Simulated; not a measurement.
```xyz
24
Lattice="6.3841 0.0000 0.0000 0.0000 0.0000 -6.3841 0.0000 6.3841 0.0000" Properties=species:S:1:pos:R:3 pbc="T T T"
Be    2.4023    2.4023   -3.9818
Be    5.5944    5.5944   -3.9818
Be    5.5944    2.4023   -0.7897
Be    2.4023    5.5944   -0.7897
Be    2.4023    0.7897   -5.5944
Be    5.5944    3.9818   -5.5944
Be    5.5944    0.7897   -2.4023
Be    2.4023    3.9818   -2.4023
Be    0.7897    0.7897   -3.9818
Be    3.9818    3.9818   -3.9818
Be    3.9818    0.7897   -0.7897
Be    0.7897    3.9818   -0.7897
Be    0.7897    2.4023   -5.5944
Be    3.9818    5.5944   -5.5944
Be    3.9818    2.4023   -2.4023
Be    0.7897    5.5944   -2.4023
In    3.1920    0.0000   -3.1920
In    0.0000    3.1920   -3.1920
In    0.0000    0.0000    0.0000
In    3.1920    3.1920    0.0000
Cu    4.7881    1.5960   -4.7881
Cu    1.5960    4.7881   -4.7881
Cu    1.5960    1.5960   -1.5960
Cu    4.7881    4.7881   -1.5960
```

Space group F-43m; a structure from a database of computed crystals, not necessarily the ambient phase; computed without spin polarisation.

The calculation used DFT PBE, plane waves, PAW.

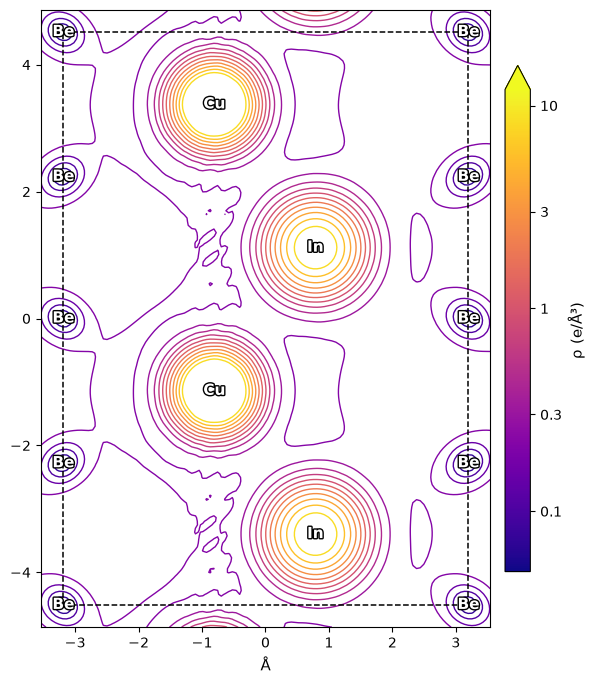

Be4InCu. Valence charge density (pseudo) on the (110) plane of the conventional cell.

Describe what can be read from this map.

Answer.
- Atoms in the plane: Be, In and Cu.
- Be–Be (2.23 Å): ρ at the midpoint is about 0.27 e/Å³.
- Be–Cu (2.64 Å): ρ at the midpoint is about 0.21 e/Å³.
- Be–In (2.65 Å): ρ at the midpoint is about 0.25 e/Å³, with its minimum of 0.22 e/Å³ about 1.0 Å from Be.
- In–Cu (2.76 Å): ρ is about 0.24 e/Å³ halfway.
- Be–Be (2.28 Å): ρ at the midpoint is about 0.26 e/Å³.
- Between the atoms the lowest density in this plane is 0.17 e/Å³.

Run time: the run behind this (6 atoms in its input) needed 3.2 s of wall time on one thread of AMD EPYC 7B13 (Zen 3). The host was shared, so the time is rough. The program was a development build.
